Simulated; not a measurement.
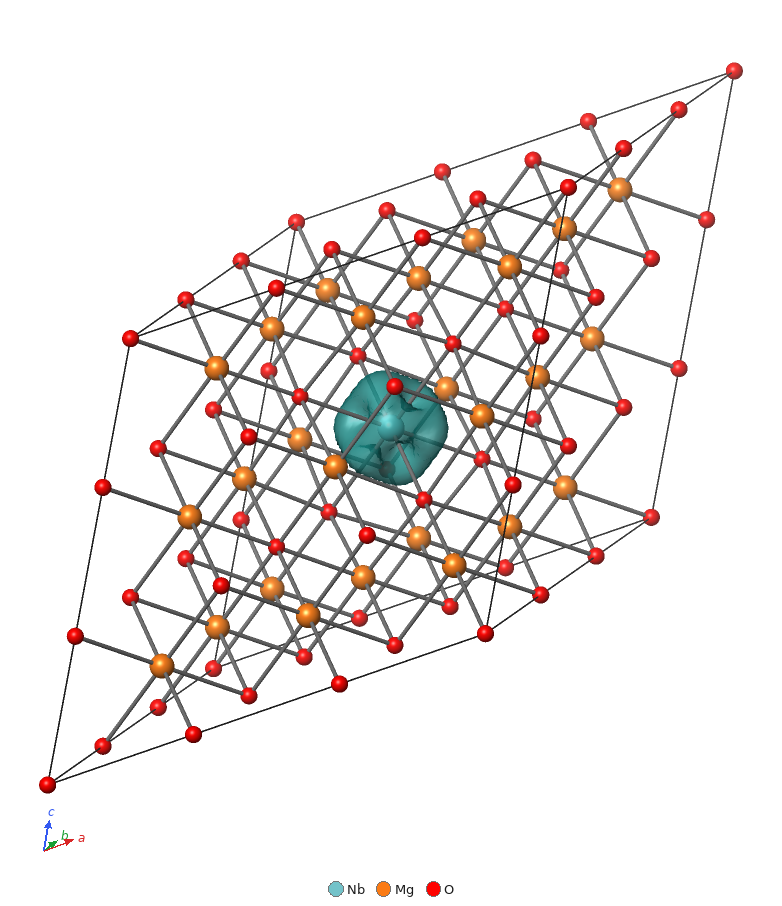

*Nb on a magnesium site in MgO (54-site supercell, charge +1 at the neutral defect's positions). Spin density (up less down): teal surfaces at +0.15, none at −0.15 e/Å³, in the supercell (defect at the centre) seen slightly off an axis.*

Host space group Fm-3m; k mesh 2×2×2, Gaussian smearing of 0.05 eV; spin-polarised; the charge is compensated by a uniform background, with no correction for the cell's size. Periodic copies of the defect are only 8.9 Å apart, so its states may overlap. The defect started at one place with small seeded moments; other sites and spin states weren't tried.

All numbers below come from DFT PBE, scalar-relativistic, plane waves, PAW.

Core electrons are frozen (PAW), so the fields are smoothed inside the atomic spheres.

What does the spin density show?

Answer. The supercell carries 2.0 μB.
- The unpaired spin is localised: over 95 % of it stands above the even share that like atoms far from the site hold, and over 95 % lies on the seven atoms within 2.3 Å of the site, out of 54. The largest shares are on the Nb atom at the site (70 %).
- Shares are sums over atomic cells sized by the Bader volumes, so neighbours' cells catch the tails of the central atom's orbitals, and their own moments can be near zero or opposite.

Time and hardware: 3 timed runs behind this (inputs of 54 atoms) took 6.2 s to 3.5 min of wall time each, on 4 threads of Arm Neoverse V1. Launch command: `dft run input.yaml --threads 4 --pin off --max-ram 10240MiB --backend cpu --events-out ev --progress --plain --runs-dir out`. The hosts were shared, and the program was a development build.
